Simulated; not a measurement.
# CsGeBr3: straining the crystal, biaxial strain in the a-b plane, part 2 of 4

How does CsGeBr3 answer biaxial strain in the a-b plane between -3 and +3 %? At each strain the length and tilt of c and the atoms relax, within the symmetry that is left.

DFT PBE, scalar-relativistic, plane waves, PAW. The steps go on from the part before.

## Step 8: At +2.0 %

input.yaml

```yaml
crystal:
  lattice:
    - [5.7197392802, 0.0, 0.0]
    - [0.0, 5.7197392802, 0.0]
    - [0.0, 0.0, 5.5402964793]
  atoms:
    - { symbol: Cs, position: [0.0, 0.0, 0.0] }
    - { symbol: Ge, position: [0.5, 0.5, 0.5] }
    - { symbol: Br, position: [0.5, 0.5, 0.0] }
    - { symbol: Br, position: [0.5, 0.0, 0.5] }
    - { symbol: Br, position: [0.0, 0.5, 0.5] }
basis:
  ecutwfc: 420
kpoints:
  mp_grid: { grid: [6, 6, 6] }
hamiltonian:
  xc: pbe
scf:
  occupations: { method: gaussian, width: 0.02 }
output:
  forces: true
  stress: true
  eigenvalues: true
  write_density: true
  write_potential: true
  elf: true
  volumetric_format: npy
relax:
  adjacent_minimum: "off"
  f_tol: 0.008
  max_steps: 40
  cell: { stress_tol: 0.015, fix: [a, b, gamma] }
```

Command:

```console
> dft run input.yaml --threads 1 --pin off --max-ram 2560MiB --backend cpu --events-out ev --progress --plain --runs-dir out
```

What it wrote:

```text
Warning: RAYON_NUM_THREADS=1 ignored (pool sized by the plan → 1); use --threads N
Engine: dft, aarch64-unknown-linux-gnu
Pseudopotentials: kind: paw
Pseudopotential: Cs, paw, valence charge 9, recommended cutoff 420 eV (normal), Cs.paw
Pseudopotential: Ge, paw, valence charge 14, recommended cutoff 420 eV (normal), Ge.paw
Pseudopotential: Br, paw, valence charge 7, recommended cutoff 420 eV (normal), Br.paw
Functional definition: PBE
  parameter kappa = 0.804
  parameter beta = 0.06672455060314922
  exchange = pbe_x(kappa = kappa, mu = beta*pi^2/3)
  correlation = pbe_c(beta = beta)
Crystal: 5 atoms, lattice volume = 181.253 Å³
Basis set: ecut = 420 eV, 3575 PW (Γ), exchange–correlation on 80×80×80 points (8 copies of the dense FFT grid, shifted against one another)
Bands: 27, of which v1, the nominal top of the filled ones, is band 22 counted from 1 (21 counted from 0)
Symmetry: 16 space group operations
Space group: P4/mmm (ITA 123), of the structure as read, at distance tolerance 5.7e-5 Å
k-points: 40 of 216
Non-local potential: Cs, projectors of the file, l = 0: 3, l = 1: 2, l = 2: 2, l = 3: 2
Non-local potential: Ge, projectors of the file, l = 0: 2, l = 1: 2, l = 2: 3, l = 3: 1
Non-local potential: Br, projectors of the file, l = 0: 2, l = 1: 2, l = 2: 2
PAW form: soft (Blöchl's): semilocal exchange-correlation on the pseudo side does not see the compensation charge
PAW one-centre angular grid: Cs, 194 points (default); XC on 64 Gauss nodes
PAW one-centre angular grid: Ge, 590 points (default); XC on 64 Gauss nodes
PAW one-centre angular grid: Br, 110 points (default); XC on 64 Gauss nodes
Initial density: superposition of atomic densities (neutral atoms: chi_scale 0, normalization atom), corrected by the library's trained network
Initial wavefunctions: pseudopotential atomic-orbital guess
Functional: x = pbe(κ = 0.804, μ = 0.2195149727645171), c = pbe(β = 0.06672455060314922)
SCF iter   1: F=—  HF=-18320.880093 eV  |F-HF|=—  |Δ(HF+E_count)|=         —  Δρ=1.32e-3  dr2=7.63e-3  ethr=1.77e-3  ⟨swp⟩=8.2  Hψ=5267  notcnv=0
preconditioner: auto → Resta (q_TF=auto, 2.155 Å⁻¹)  ε∞=3.4  [insulator: Δε(μ)=0.824 eV  Ē_g=10.102 eV  σ=0.020 eV  W_gap=1.00  n_scr=26 (ndim 8)  ℏωp=15.6 eV  f_vac=0.037  D(μ)=0.00/eV (n_scr^D=0)  ε∞_Penn≈3.4]
SCF iter   2: F=—  HF=-18320.877406 eV  |F-HF|=—  |Δ(HF+E_count)|=   2.69e-3  Δρ=5.37e-4  dr2=1.04e-3  ethr=1.73e-5  ⟨swp⟩=2.6  Hψ=2256  notcnv=0  defer=37
SCF iter   3: F=—  HF=-18320.877236 eV  |F-HF|=—  |Δ(HF+E_count)|=   1.70e-4  Δρ=1.64e-4  dr2=1.33e-4  ethr=2.37e-6  ⟨swp⟩=2.6  Hψ=1570  notcnv=0  defer=37
SCF iter   4: F=—  HF=-18320.877226 eV  |F-HF|=—  |Δ(HF+E_count)|=   1.00e-5  Δρ=5.25e-5  dr2=9.09e-6  ethr=3.02e-7  ⟨swp⟩=2.0  Hψ=1596  notcnv=0  defer=37
SCF iter   5: F=—  HF=-18320.877181 eV  |F-HF|=—  |Δ(HF+E_count)|=   4.49e-5  Δρ=2.14e-5  dr2=9.03e-7  ethr=2.07e-8  ⟨swp⟩=2.0  Hψ=1879  notcnv=0  defer=37
SCF iter   6: F=-18320.877180 eV  HF=-18320.877180 eV  |F-HF|=1.62e-8  |Δ(HF+E_count)|=   5.00e-7  Δρ=6.40e-6  dr2=6.82e-8  ethr=2.27e-10  ⟨swp⟩=15.1  Hψ=10436  notcnv=0
SCF 1 converged in 6 iterations: F = -18320.877180 eV  dr2 = 6.82e-8
relax step   1: F+E_penalty+E_count = -18320.87718026 eV  Δ(F+E_penalty+E_count) = +0.000e0 eV  max|allowed force component| = 1.158e-28 eV/Å  Δτ_max = 0.0000 Å  P = -0.523 GPa  Ω = 181.253 Å³  fix = [a, b, gamma]  reactions: a -0.885, b -0.885 GPa  (6 SCF iters, dr2 threshold 1.00e-7 eV, accepted)
[... 11 lines left out ...]
relax step   2: F+E_penalty+E_count = -18320.87751938 eV  Δ(F+E_penalty+E_count) = -3.391e-4 eV  max|allowed force component| = 7.810e-30 eV/Å  Δτ_max = 0.0000 Å  P = -0.571 GPa  Ω = 181.638 Å³  energy of the carried Pulay correction = -2.009e-5 eV  fix = [a, b, gamma]  reactions: a -0.905, b -0.905 GPa  (4 SCF iters, dr2 threshold 1.02e-7 eV, accepted)
[... 20 lines left out ...]
relax step   4: F+E_penalty+E_count = -18320.87764401 eV  Δ(F+E_penalty+E_count) = -3.397e-5 eV  max|allowed force component| = 6.027e-29 eV/Å  Δτ_max = 0.0000 Å  P = -0.614 GPa  Ω = 181.991 Å³  fix = [a, b, gamma]  reactions: a -0.922, b -0.922 GPa  stress off target by 2.22e-3 GPa on what of the cell is left free  SCF on the basis re-selected at this cell (its energy is not comparable with the rows above)  (6 SCF iters)
[... 1 line left out ...]
SCF converged after 6 iterations
Free energy (F): -18320.877644 eV
Harris-Foulkes:  -18320.877644 eV  (|F-HF|=7.28e-12)
Internal energy: -18320.877644 eV  (E = F + TS)
E sigma→0 (E₀):  -18320.877644 eV
Fermi energy:    4.133225 eV
--- Per-component energies (eV) ---
  E_band       = -325.775749
  E_kinetic    = 648.205310
  E_local      = -4041.738927  (includes V_loc(G=0)·N_el)
  E_nonlocal   = 652.756198
  E_hartree    = 1634.867483
  E_xc         = -1041.757749
  E_vxc        = -499.240662  (∫ρ·V_xc dr)
  E_paw        = -13819.544991  (= ΣΔE_a)
  E_vpaw       = -355.492920  (= ΣTr[D̂ρ^β])
  E_aug_tail   = 0.000290  (compensation charges beyond the density's cutoff)
  E_ewald      = -2353.665257
  E_smearing   = -0.000000  (= −TS)
  E_closure    = 0.000000  (closes the sum)
  Σ components = -18320.877644   (vs F -18320.877644, Δ=0.00e0)
--- Forces (eV/Å), atoms counted from 1 ---
  atom   1  Cs    -0.00000000    -0.00000000    -0.00000000
  atom   2  Ge     0.00000000     0.00000000     0.00000000
  atom   3  Br    -0.00000000     0.00000000     0.00000000
  atom   4  Br     0.00000000     0.00000000     0.00000000
  atom   5  Br     0.00000000    -0.00000000    -0.00000000
  max |Σ_I F_I| component: 7.73e-29 eV/Å
--- Stress (GPa, compression-positive) ---
       -0.922030       0.000000       0.000000
        0.000000      -0.922030       0.000000
        0.000000       0.000000       0.002218
  P = ⅓ Tr σ = -0.6139 GPa (-6.139 kbar)
--- Band table (eV; the first three rows and the last of 40) ---
[... 4 lines left out ...]
--- Relaxed structure (3 steps of the walk, 3 accepted, 1 SCFs on fresh bases) ---
  F+E_penalty+E_count = -18320.87764401 eV   max|allowed force component| = 6.027e-29 eV/Å   (the final SCF, on the basis selected at the relaxed cell)
  cell:  # Å, volume = 181.9910 Å³
    - [5.7197392802, -1.6147276360484314e-112, -3.503703925977233e-33]
    - [-1.6147276360484314e-112, 5.7197392802, -9.732510905492315e-35]
    - [-3.393783802838387e-33, -9.427177230106631e-35, 5.562852291542009]
  atoms:
    - { symbol: Cs, position: [1.7256714828083528e-35, -3.535522062306985e-35, -7.604235204899347e-36] }
    - { symbol: Ge, position: [0.49999999999999994, 0.49999999999999994, 0.49999999999999994] }
    - { symbol: Br, position: [0.49999999999999994, 0.49999999999999994, -3.2589579449887156e-36] }
    - { symbol: Br, position: [0.49999999999999994, 8.838805156368462e-36, 0.49999999999999994] }
    - { symbol: Br, position: [-5.892536770755952e-36, 0.49999999999999994, 0.49999999999999994] }
```

Wall time 59 s (1 thread of Arm Neoverse V2, shared host); peak memory 0.5 GiB.

Step by step:

```csv
step,E - E(step 1) (eV/cell),largest force component (eV/Å),pressure (GPa),volume (Å³)
1,0.0000,0.0000,-0.52,181.25
2,-0.0003,0.0000,-0.57,181.64
3,-0.0004,0.0000,-0.61,181.99
4,-0.0005,0.0000,-0.61,181.99
```

Step 1 is the start. Step 4 repeats the geometry before it on a plane-wave basis chosen anew for that cell, so its energy need not be comparable with the rows above.

|  | before | after | change |
| --- | --- | --- | --- |
| a (Å) | 5.720 | 5.720 | 0.0 % |
| b (Å) | 5.720 | 5.720 | 0.0 % |
| c (Å) | 5.540 | 5.563 | +0.4 % |
| volume (Å³/atom) | 36.25 | 36.40 | +0.4 % |
| shortest distance (Å) | 2.770 | 2.781 | +0.4 % |
| space group (0.01 Å) | P4/mmm | P4/mmm | same |

The run keeps the 16 symmetry operations of the start, so it could not have lowered the symmetry.

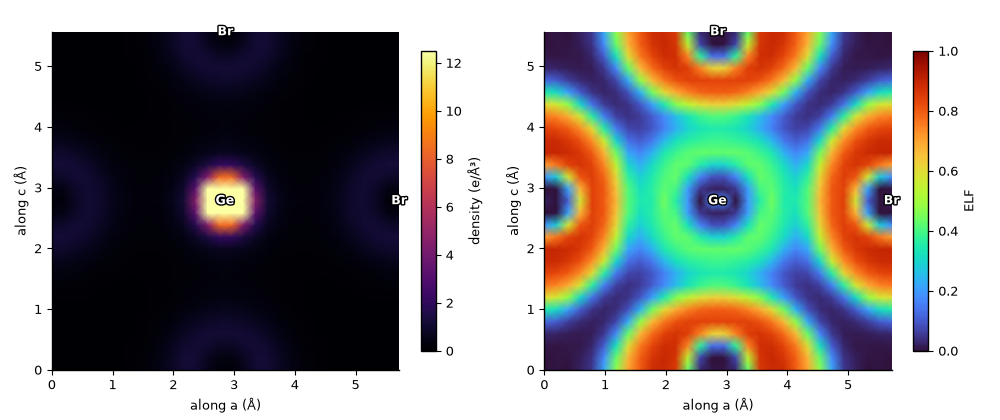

Density (left) and ELF (right) in a lattice plane of the grid's cell (edges 5.72 and 5.56 Å, at 0.500 of the third edge), which holds Ge and Br. Only atoms in the plane are labelled; the density scale stops at 12.50 e/Å³. Both are smooth fields of the valence electrons: close to the nuclei they are not physical.

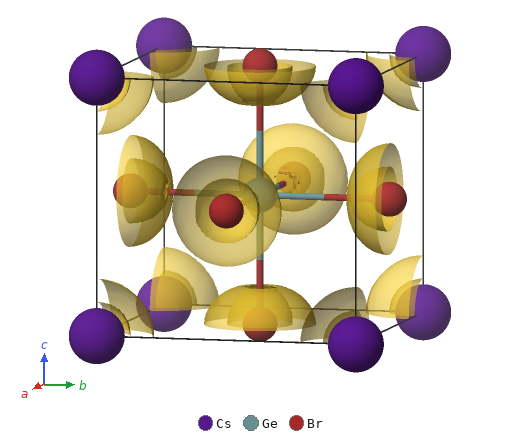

Surface of ELF = 0.84, drawn in one cell.

Maxima of ELF outside the ion cores: 0.90 beside Br, off the lines to its neighbours, 0.9 Å from Br; 0.90 in the shell around Br, 0.8 Å from Br.

(Continued in part 3 of 4.)
